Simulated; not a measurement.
# Quasiparticle gap of CaHBr (layers cut from the bulk crystal), part 2 of 2

Wanted: the gap of CaHBr (layers cut from the bulk crystal) with a many-body correction, and the time that it takes.

PBEsol, then G0W0 on it, plane waves, PAW. Known limits of the many-body steps: finite bands, screening cutoff and k mesh; no spin-orbit coupling in G0W0; screening cutoff under 40 eV in some runs.

So far. Step 2 (Relaxation): The program's warnings for this run: band table not solved further. Step 3 (Bands along the symmetry lines): Over mesh and path the gap is 4.062 eV, from k = (0.100, 0.000, 0.000) to k = Γ. The least direct gap found is 4.077 eV, at k = Γ. On the 6×6×1 mesh alone the same run gives 4.077 eV, so that mesh misses an edge of PBEsol: 4.077 − 4.062 = +0.015 eV.

## 4. The quasiparticle correction

G0W0 replaces the xc potential by a self-energy built once from the orbitals of the start. Levels are corrected in the window of bands that the input names, at points of the mesh.

This step: G0W0 on PBEsol, plane waves, PAW; PAW set soft_1.

File input.yaml:

```yaml
crystal:
  lattice:
    - [3.7297244495, 0.0, 0.0]
    - [0.0, 3.7297244495, 0.0]
    - [0.0, 0.0, 33.7]
  atoms:
    - { symbol: Br, position: [0.0, 0.5, 0.4221860455] }
    - { symbol: Ca, position: [0.5, 0.0, 0.4621029006] }
    - { symbol: H, position: [0.5, 0.5, 0.5] }
    - { symbol: H, position: [0.0, 0.0, 0.5] }
    - { symbol: Ca, position: [0.0, 0.5, 0.5378970994] }
    - { symbol: Br, position: [0.5, 0.0, 0.5778139545] }
  periodic: [true, true, false]
kpoints:
  mp_grid: { grid: [6, 6, 1] }
hamiltonian:
  xc: pbesol
  pseudopotentials: { kind: paw, paw: { folder: soft_1 }, xc_functional: pbe }
scf:
  occupations: { method: fixed }
  convergence: { dr2_threshold: 1.0e-10 }
gw:
  n_empty_bands: 557
  ecut_chi: 65.0
  qp_bands: [v2, c2]
  qp_kpoints: band_edges
  screening: { model: contour_deformation }
```

Launch:

```
dft run input.yaml --threads 2 --pin off --max-ram 92160MiB --backend cuda --events-out ev --progress --plain --runs-dir out --devices 1 --max-vram 13GiB
```

Numbers of over 12 decimals in the logs are rounded to 6 here.

Output:

```text
GPUs: using 1 of 1 available (devices: 1).
[...]
GPU FFT provider: cuFFT
GPU libraries: cuBLAS 13.8.2, cuFFT 12.4.0, cuSOLVER 12.3.4
Crystal: 6 atoms, lattice volume = 468.795 Å³
Basis set: ecut = 420 eV, 9161 PW (Γ)
Bands: 24, of which v1, the nominal top of the filled ones, is band 18 counted from 1 (17 counted from 0)
Symmetry: 16 space group operations
[...]
k-points: 10 of 36
[...]
GPU buffer pool allocated for 150000 grid points (all kernels)
[...]
SCF iter   1: F=—  HF=-9101.198774 eV  |F-HF|=—  |Δ(HF+E_count)|=         —  Δρ=2.15e-2  dr2=4.44e0  ethr=3.10e-3  ⟨swp⟩=10.1  Hψ=2180  notcnv=0  defer=44
[...]
SCF iter  11: F=-9099.907098 eV  HF=-9099.907098 eV  |F-HF|=2.00e-11  |Δ(HF+E_count)|=  8.73e-11  Δρ=5.28e-8  dr2=1.38e-11  ethr=1.00e-12  ⟨swp⟩=34.2  Hψ=2738  notcnv=0
SCF 1 converged in 11 iterations: F = -9099.907098 eV  dr2 = 1.38e-11
[...]
NSCF: frozen V_eff on 10 k-points, pencils in batches of 32, up to order 96
the band table was solved once the SCF had ended and its energy, with any forces and stress, was formed, with the checks that follow a solve (1665 applications of the Hamiltonian). They found nothing against the state; the energy, forces and stress were not computed again (output.eigenvalues in the input reference)
[...]
G₀W₀ screening: q 1/10
[... further progress lines ...]
SCF converged after 11 iterations
Free energy (F): -9099.907098 eV
[...]
Internal energy: -9099.907098 eV  (E = F + TS)
E sigma→0 (E₀):  -9099.907098 eV
Fermi energy:    -6.773837 eV
[...]
--- Band table (eV; the first three rows and the last of 10) ---
  k-point 0: bands = [... 14 lower, -7.5237, -7.5237, -7.2861, -6.7738, -2.6971, -1.9632 (-1.9632°), -1.3210, -1.1282, ... 2 higher]
  k-point 1: bands = [... 14 lower, -7.5327, -7.5123, -7.1386, -6.7976, -2.2915, -1.9246, -1.5803 (-1.5803°), -1.3129 (-1.3129°), ... 2 higher]
  k-point 2: bands = [... 14 lower, -7.5192, -7.4993, -7.1387, -7.1348, -2.1465, -1.9412, -1.3953, -0.9661, ... 2 higher]
  k-point 9: bands = [... 14 lower, -8.1685, -8.1685, -7.6923, -7.6923, -2.1714, -2.1714, -0.4719, -0.4719, ... 2 higher]
  ° read free of the cell's end (the report's vacuum.weakly_bound_levels)
--- G₀W₀: contour deformation, 6 samples at zero and on the imaginary axis and 1 off it, 36 q-points, 557 empty bands' worth ---
  eigenvalues of the whole cell's RPA ε∞ on this k-mesh (on a slab, of 1 + 4πα/V) = 1.1748, 1.6725, 1.6725; static W/v taken at q = 0 is 0.721271
  bands read: the sum over 575 bands ends inside a degenerate multiplet in 5 slots, whose members it reads at an even weight; the widest, k=0: bands 575 to 576 (counted from 1) at 1/2 each
  gw.qp_kpoints: band_edges: 10 of 10 stored k-points solved, in 2 passes; an edge of the gap read off the rows below is read off those points alone
    ik  band        ε_KS         Σx   Σc(E_QP)       V_xc       Z   E_QP_lin       E_QP  E_QP is
     0    17     -7.2861   -17.7447     2.1733   -14.1374  0.7937    -8.7521    -8.7201  root
     0    18     -6.7738   -14.4740     1.5860   -11.7060  0.7931    -7.9727    -7.9558  root
     0    19     -2.6971    -6.7092    -3.9631   -12.4542  0.8170    -0.8733    -0.9151  root
     0    20     -1.9632    -5.9473    -3.3543   -10.6241  0.8348    -0.6194    -0.6407  root
     1    17     -7.1386   -18.1178     2.1752   -14.5294  0.7943    -8.5816    -8.5517  root
     1    18     -6.7976   -15.0835     1.7387   -12.1045  0.7928    -8.0570    -8.0378  root
     1    19     -2.2915    -6.9053    -4.0321   -12.7463  0.8142    -0.4365    -0.4826  root
     1    20     -1.9246    -7.0463    -4.1110   -13.0053  0.8097    -0.0240    -0.0767  root
     2    17     -7.1387   -17.9932     2.1802   -14.4139  0.7927    -8.5672    -8.5379  root
     2    18     -7.1348   -15.6083     1.9912   -12.2804  0.7897    -8.4964    -8.4714  root
     2    19     -2.1465    -6.8901    -4.0949   -12.8262  0.8113    -0.2543    -0.3053  root
     2    20     -1.9412    -6.3738    -4.0912   -12.2438  0.8137    -0.1141    -0.1624  root
     3    17     -7.2686   -17.1571     2.1457   -13.6270  0.7902    -8.6819    -8.6530  root
     3    18     -7.2686   -17.1571     2.1457   -13.6270  0.7902    -8.6819    -8.6530  root
     3    19     -2.0782    -6.3675    -4.1442   -12.3274  0.8122    -0.2118    -0.2624  root
     3    20     -2.0782    -6.3675    -4.1442   -12.3274  0.8122    -0.2118    -0.2624  root
     4    17     -7.0799   -18.2537     2.1667   -14.6925  0.7943    -8.5030    -8.4744  root
     4    18     -6.8790   -15.3170     1.8328   -12.2153  0.7915    -8.1688    -8.1479  root
     4    19     -1.9597    -7.0477    -4.0932   -12.9942  0.8106    -0.0544    -0.1063  root
     4    20     -1.7801    -7.4249    -4.2562   -13.6202  0.8065     0.2180     0.1590  root
     5    17     -7.2127   -15.5934     2.0404   -12.2123  0.7879    -8.5789    -8.5534  root
     5    18     -7.1668   -17.9909     2.1639   -14.4488  0.7920    -8.5734    -8.5450  root
     5    19     -1.9175    -7.1175    -4.1339   -13.0945  0.8088    -0.0218    -0.0744  root
     5    20     -1.7423    -6.2497    -4.1666   -12.2201  0.8120     0.1130     0.0615  root
     6    17     -7.3338   -17.1079     2.1534   -13.5823  0.7888    -8.7347    -8.7060  root
     6    18     -7.3338   -17.1079     2.1534   -13.5823  0.7888    -8.7347    -8.7060  root
     6    19     -1.8534    -6.4181    -4.1851   -12.4084  0.8101     0.0033    -0.0482  root
     6    20     -1.8534    -6.4181    -4.1851   -12.4084  0.8101     0.0033    -0.0482  root
     7    17     -7.4354   -15.5268     2.1923   -11.9577  0.7838    -8.8406    -8.8121  root
     7    18     -7.3431   -17.5813     2.1784   -14.0344  0.7889    -8.7405    -8.7117  root
     7    19     -1.8593    -7.0468    -3.9535   -12.6703  0.8121    -0.1490    -0.1892  root
     7    20     -1.8442    -6.2903    -4.0489   -12.0360  0.8140    -0.1042    -0.1475  root
     8    17     -7.5323   -16.5786     2.2351   -12.9593  0.7846    -8.9467    -8.9165  root
     8    18     -7.5323   -16.5786     2.2351   -12.9593  0.7846    -8.9467    -8.9165  root
     8    19     -1.9207    -6.6352    -3.9465   -12.1836  0.8140    -0.2816    -0.3189  root
     8    20     -1.9207    -6.6352    -3.9465   -12.1836  0.8140    -0.2816    -0.3189  root
     9    17     -7.6923   -15.7049     2.3622   -11.9218  0.7801    -9.1453    -9.1133  root
     9    18     -7.6923   -15.7049     2.3622   -11.9218  0.7801    -9.1453    -9.1133  root
     9    19     -2.1714    -6.4862    -3.7478   -11.6862  0.8196    -0.6915    -0.7192  root
     9    20     -2.1714    -6.4862    -3.7478   -11.6862  0.8196    -0.6915    -0.7192  root
```

Run time: 67 s. Hardware: 1 × NVIDIA H100 80GB HBM3 (shared by 6 runs) with 2 threads of AMD EPYC 7R13 (Zen 3), shared host; peak memory 2.6 GiB; 1.8 min of CPU time.

This step gave:

```
bands summed                                    : 575
plane waves in the screening matrix             : 609
q-points in the mesh                            : 36
G0W0 gap over the corrected points              : 7.041 eV
k of the valence top                            : 0, 0, 0
k of the conduction bottom                      : 0, 0, 0
starting gap on the mesh                        : 4.077 eV
Z at the valence top                            : 0.7931
Z at the conduction bottom                      : 0.8170
least direct G0W0 gap over the corrected points : 7.041 eV
```

Over all 10 irreducible mesh points the G0W0 gap is 7.041 eV, direct, at k = Γ. The PBEsol gap of this run on the mesh is 4.077 eV. The two states that bound the G0W0 gap lie that far apart at the start, so the correction of the gap is 7.041 − 4.077 = +2.964 eV.

Labels follow the order of the start: v1 is the top filled band, c1 the lowest empty one; levels that stay degenerate share a row, the window can cut a multiplet, doubted levels are not marked in this list, bands outside the window were not corrected, and the list may be a part of the corrected levels. The levels before and after the correction (eV, zero at the valence-band top of each column):

```csv
,conduction bottom,valence top
Kohn-Sham,4.08,0.00
G0W0,7.04,0.00
```

```csv
,level,occupation,energy (eV)
Kohn-Sham,Γ v2,2,-0.512
Kohn-Sham,Γ v1,2,0.000
Kohn-Sham,Γ c1,0,4.077
Kohn-Sham,Γ c2,0,4.811
G0W0,Γ v2,2,-0.764
G0W0,Γ v1,2,0.000
G0W0,Γ c1,0,7.041
G0W0,Γ c2,0,7.315
```

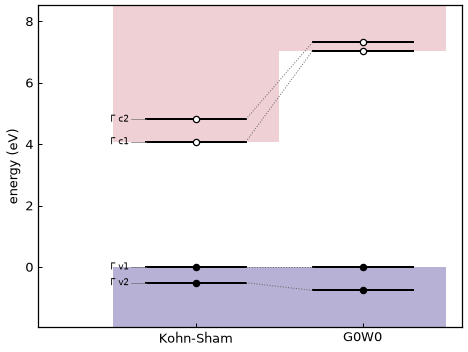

Levels before and after the correction. Shaded: valence and conduction bands. Filled marks are occupied levels, open marks empty ones.

The parts of the quasiparticle energy for the two states that bound the G0W0 gap, in eV on the run's own scale (QP = start + Σx + Σc − Vxc, with Σc at the quasiparticle energy):

```csv
edge,k,band,start,Σx,Σc,Vxc,Z,QP
valence top,Γ,18,−6.774,−14.474,1.586,−11.706,0.793,−7.956
conduction bottom,Γ,19,−2.697,−6.709,−3.963,−12.454,0.817,−0.915
```

## 5. Spin-orbit coupling

This run has two-component orbitals with spin-orbit coupling.

This step: DFT, PBEsol with spin-orbit coupling, plane waves, PAW; PAW set soft_1.

File input.yaml:

```yaml
crystal:
  lattice:
    - [3.7297244495, 0.0, 0.0]
    - [0.0, 3.7297244495, 0.0]
    - [0.0, 0.0, 33.7]
  atoms:
    - { symbol: Br, position: [0.0, 0.5, 0.4221860455] }
    - { symbol: Ca, position: [0.5, 0.0, 0.4621029006] }
    - { symbol: H, position: [0.5, 0.5, 0.5] }
    - { symbol: H, position: [0.0, 0.0, 0.5] }
    - { symbol: Ca, position: [0.0, 0.5, 0.5378970994] }
    - { symbol: Br, position: [0.5, 0.0, 0.5778139545] }
  periodic: [true, true, false]
kpoints:
  mp_grid: { grid: [6, 6, 1] }
  band_path:
    path:
      - [0.0, 0.0, 0.0]
      - [0.5, 0.0, 0.0]
      - [0.5, 0.5, 0.0]
      - [0.0, 0.5, 0.0]
      - [0.1, 0.0, 0.0]
    npoints: 1
hamiltonian:
  xc: pbesol
  pseudopotentials: { kind: paw_fr, paw: { folder: soft_1 }, xc_functional: pbe }
scf:
  occupations: { method: fixed }
  n_extra_bands: 12
magnetization:
  noncollinear: true
  spin_orbit: true
output:
  eigenvalues: true
  forces: true
  stress: true
```

Output:

```text
[...]
GPUs: using 1 of 1 available (devices: 1).
[...]
non-collinear run that drives no moment, with spin-orbit: no starting moment large enough to seed its density (crystal.atoms[].spin), no starting occupations that ask for one, no magnetisation constraint and no magnetic field, so the semilocal B_xc is pinned to zero
[...]
GPU FFT provider: cuFFT
GPU libraries: cuBLAS 13.8.2, cuFFT 12.4.0, cuSOLVER 12.3.4
Crystal: 6 atoms, lattice volume = 468.795 Å³
Basis set: ecut = 420 eV, 9161 PW (Γ), exchange–correlation on 50×50×480 points (8 copies of the dense FFT grid, shifted against one another)
Bands: 48, of which v1, the nominal top of the filled ones, is band 36 counted from 1 (35 counted from 0)
Symmetry: 16 space group operations + 16 with time reversal
[...]
k-points: 10 of 36
Projection manifold: j_resolved (fully-relativistic pseudo-atomic orbitals)
[...]
GPU buffer pool allocated for 150000 grid points (all kernels)
[...]
SCF iter   1: F=—  HF=-9101.971052 eV  |F-HF|=—  |Δ(HF+E_count)|=         —  Δρ=2.15e-2  dr2=4.45e0  dr2_m=0.00e0 (ungated)  ethr=3.10e-3  |M|=0.00e0 ∫|m|=0.00e0 μB  |m|>n=0.0e0 m-floor=0.0e0 τ_xc=0.0e0  β_m=0.30  ⟨swp⟩=13.4  Hψ=1668  notcnv=0  defer=90
[...]
spin=Noncollinear: Resta preconditioning applied to the charge; magnetization (m_x, m_y, m_z) channels mix plain (no charge-response kernel on spin).
[...]
site 1: m = (+0.0000, +0.0000, +0.0000) μB, |m| = 0.0000 μB  (R = 0.93 Å)
  site 2: m = (+0.0000, +0.0000, +0.0000) μB, |m| = 0.0000 μB  (R = 0.93 Å)
  site 3: m = (+0.0000, +0.0000, +0.0000) μB, |m| = 0.0000 μB  (R = 0.93 Å)
  site 4: m = (+0.0000, +0.0000, +0.0000) μB, |m| = 0.0000 μB  (R = 0.93 Å)
  site 5: m = (+0.0000, +0.0000, +0.0000) μB, |m| = 0.0000 μB  (R = 1.22 Å)
Free energy (F): -9100.678473 eV
[...]
Internal energy: -9100.678473 eV  (E = F + TS)
E sigma→0 (E₀):  -9100.678473 eV
Fermi energy:    -6.772325 eV
[...]
--- Forces (eV/Å), atoms counted from 1 ---
  atom   1  Br     0.00000000     0.00000000    -0.05882823
  atom   2  Ca     0.00000000     0.00000000    -0.04203744
  atom   3  H      0.00000000     0.00000000     0.00000000
  atom   4  H      0.00000000     0.00000000    -0.00000000
  atom   5  Ca     0.00000000     0.00000000     0.04203744
  atom   6  Br     0.00000000     0.00000000     0.05882823
  max |Σ_I F_I| component: 6.94e-18 eV/Å
--- 2D stress c σ (N/m, compression-positive) ---
        1.120690       0.000000       0.000000
        0.000000       1.120690       0.000000
        0.000000       0.000000       0.000000
  P = ½ c Tr σ = 1.1207 N/m
--- Band table (eV; the first three rows and the last of 10) ---
  k-point 0: bands = [... 32 lower, -7.2066, -7.2066, -6.7723, -6.7723, -2.6958, -2.6958, -1.9617 (-1.9617°), -1.9617 (-1.9617°), ... 8 higher]
  k-point 1: bands = [... 32 lower, -7.0888, -7.0888, -6.7912, -6.7912, -2.2904, -2.2904, -1.9228, -1.9228, ... 8 higher]
  k-point 2: bands = [... 32 lower, -7.1276, -7.1276, -7.0860, -7.0860, -2.1452, -2.1452, -1.9399, -1.9399, ... 8 higher]
  k-point 9: bands = [... 32 lower, -7.6899, -7.6899, -7.6899, -7.6899, -2.1707, -2.1707, -2.1707, -2.1707, ... 8 higher]
  ° read free of the cell's end (the report's vacuum.weakly_bound_levels)
[key lines of the parts left out:]
SCF converged after 9 iterations
Magnetization: |M| = 0.0000 μB,  M = (+0.0000, +0.0000, +0.0000) μB
```

The job ended after 7.7 s (1 × NVIDIA H100 80GB HBM3 (shared by 6 runs) with 2 threads; peak memory 1.1 GiB).

This step gave:

* gap: 4.059 eV
* valence top at: k = (0.100, 0.000, 0.000)
* conduction bottom at: Γ
* least direct gap: 4.077 eV
* cell height: 33.7 Å
* thickness between outer atoms: 5.245 Å
* ionisation potential (top face): 6.754 eV
* electron affinity (top face): 2.696 eV

Over mesh and listed points the gap is 4.059 eV, from k = (0.100, 0.000, 0.000) to k = Γ. The least direct gap found is 4.077 eV, at k = Γ. On the 6×6×1 mesh alone the same run gives 4.077 eV, so that mesh misses an edge of PBEsol+SOC: 4.077 − 4.059 = +0.018 eV. PBEsol+SOC against PBEsol: 4.059 − 4.062 = −0.003 eV, with the same mesh, set of files (read in its fully relativistic form for the spin-orbit run) and cutoff, and both edges at the same k points. The spin-orbit run sees mesh and listed points alone, so its gap is an upper bound: the coupling can move an edge off these points, and the change over the zone, its sign included where it is small, is not known.

## 6. Side by side

Each gap is the least one over the points named; times are wall times on shared hosts, not benchmarks. A G0W0 time includes the run's own self-consistent start. Runs with listed points see these and the mesh alone, so an edge that moves elsewhere is missed. Rows marked * are further runs, not shown as steps, whose inputs differ from the G0W0 step on the same start in the columns given; solver thresholds can differ too.

```csv
level,mesh,"files, cutoff","bands summed, screening",points,gap (eV),valence top,conduction bottom,least direct gap (eV),time
PBEsol,6×6×1,"soft_1 PAW, 420 eV",-,mesh and path,4.062,"(0.100, 0.000, 0.000)",Γ,4.077,7.5 s
PBEsol+SOC,6×6×1,"soft_1 PAW, 420 eV",-,mesh and listed points,4.059,"(0.100, 0.000, 0.000)",Γ,4.077,7.7 s
G0W0@PBEsol*,6×6×1,"soft_1 PAW, 420 eV","247, 36 eV",all 10 irreducible mesh points,6.982,Γ,Γ,6.982,27 s
G0W0@PBEsol,6×6×1,"soft_1 PAW, 420 eV","575, 65 eV",all 10 irreducible mesh points,7.041,Γ,Γ,7.041,67 s
```

## 7. Summary of results

```json
{
 "PBEsol gap over mesh and path": "4.062 eV, from k = (0.100, 0.000, 0.000) to k = Γ",
 "G0W0@PBEsol gap over all 10 irreducible mesh points": "7.041 eV, direct, at k = Γ",
 "PBEsol+SOC gap over mesh and listed points": "4.059 eV",
 "GW settings": "6×6×1 mesh, 557 empty bands, screening to 65 eV, PAW set soft_1 files",
 "known limits": "finite bands, screening cutoff and k mesh; no spin-orbit coupling in G0W0; screening cutoff under 40 eV in some runs"
}
```

Over all 10 irreducible mesh points the G0W0 gap is 7.041 eV, direct, at k = Γ. The PBEsol gap of this run on the mesh is 4.077 eV. The two states that bound the G0W0 gap lie that far apart at the start, so the correction of the gap is 7.041 − 4.077 = +2.964 eV. The valence state moves by −7.956 − (−6.774) = −1.182 eV and the conduction state by −0.915 − (−2.697) = +1.782 eV, on the run's own scale; with 247 bands the edge states move by −0.942 and +1.963 eV, so the split between the edges depends on the bands and cutoff. Over mesh and path, PBEsol puts the valence top at k = (0.100, 0.000, 0.000), where no G0W0 correction was computed. The G0W0 gap over the whole zone is therefore not known from this run; at its settings it can only be equal to or under the 7.041 eV found, and no correction is carried over from another point. For the start itself the gap is 4.062 eV over mesh and path and 4.077 eV on the mesh of the G0W0 run. From 247 bands and 36 eV to 575 bands and 65 eV the gap moves by 7.041 − 6.982 = +0.059 eV; bands and screening cutoff rise together, so their parts are not told apart. Two runs can't test a law of convergence, so the limit is not known. PBEsol+SOC against PBEsol: 4.059 − 4.062 = −0.003 eV, with the same mesh, set of files (read in its fully relativistic form for the spin-orbit run) and cutoff, and both edges at the same k points. The spin-orbit run sees mesh and listed points alone, so its gap is an upper bound: the coupling can move an edge off these points, and the change over the zone, its sign included where it is small, is not known. What spin-orbit coupling does to the G0W0 levels was not computed, so no sum with the G0W0 gap is formed. The G0W0 runs are scalar-relativistic. No pair of G0W0 runs that differ in the mesh alone is shown (6×6×1 is a supercell whose nearest images lie 22 Å apart), so the error from the mesh is not known here. G0W0 is shown with one set of atomic data (soft_1 PAW), so the error from the files is not known here. A screening cutoff under 40 eV is crude: G0W0@PBEsol with 247 bands at 36 eV.

[Paths, hosts, dates, memory and timing lines, banners, echoed tables and standing remarks are left out of the program output.]

[Logs are printed without paths, hosts, clocks, repeated set-up lines and the standing remarks that a program may print on its own settings, such as how far it seeks lower states.]

[Runs of the session that timed out or met a known fault of the program may be left out.]

[Cells called generated may have been cut or substituted from an entry of the Crystallography Open Database or the Materials Project.]

[Hosts, paths, dates, database ids (printed as entryN), source tags and the programs' standing remarks are cut or masked in the printed files.]
